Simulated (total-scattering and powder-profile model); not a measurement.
# Preferred orientation in the powder pattern of MnS

Rambergite (MnS) (space group P6₃mc, No. 186), a = 3.976 Å and c = 6.432 Å. The lines were simulated for Cu Kα₁ radiation, once for crystallites that point in all directions alike and once for a sample with a preferred orientation. Lines that stand closer than their width are drawn as one, and each pattern is scaled to its own strongest.

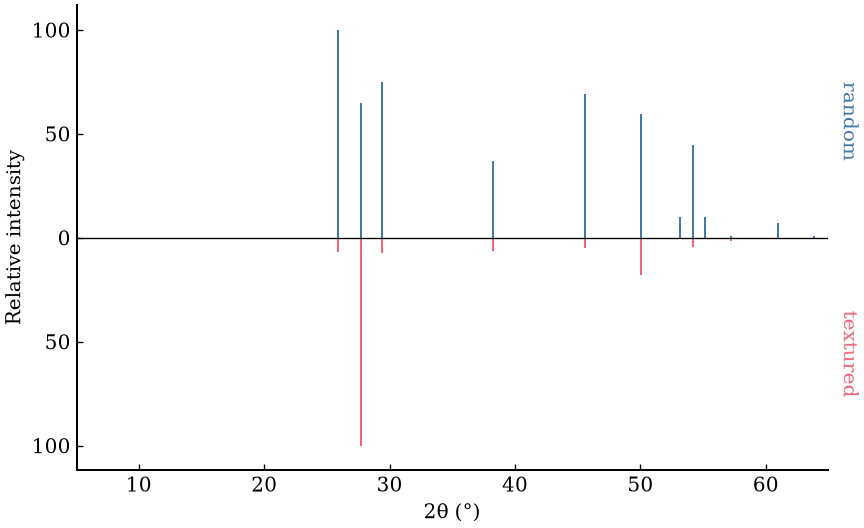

The clearest sign is the peak at 25.9°, (100): 100 % of the strongest in the random powder, 7 % in the textured one. The texture follows the March–Dollase function with parameter 0.5, under 1: crystallites lie mostly with (001) planes parallel to the sample's surface, as plates do, and reflections of planes near to them gain.
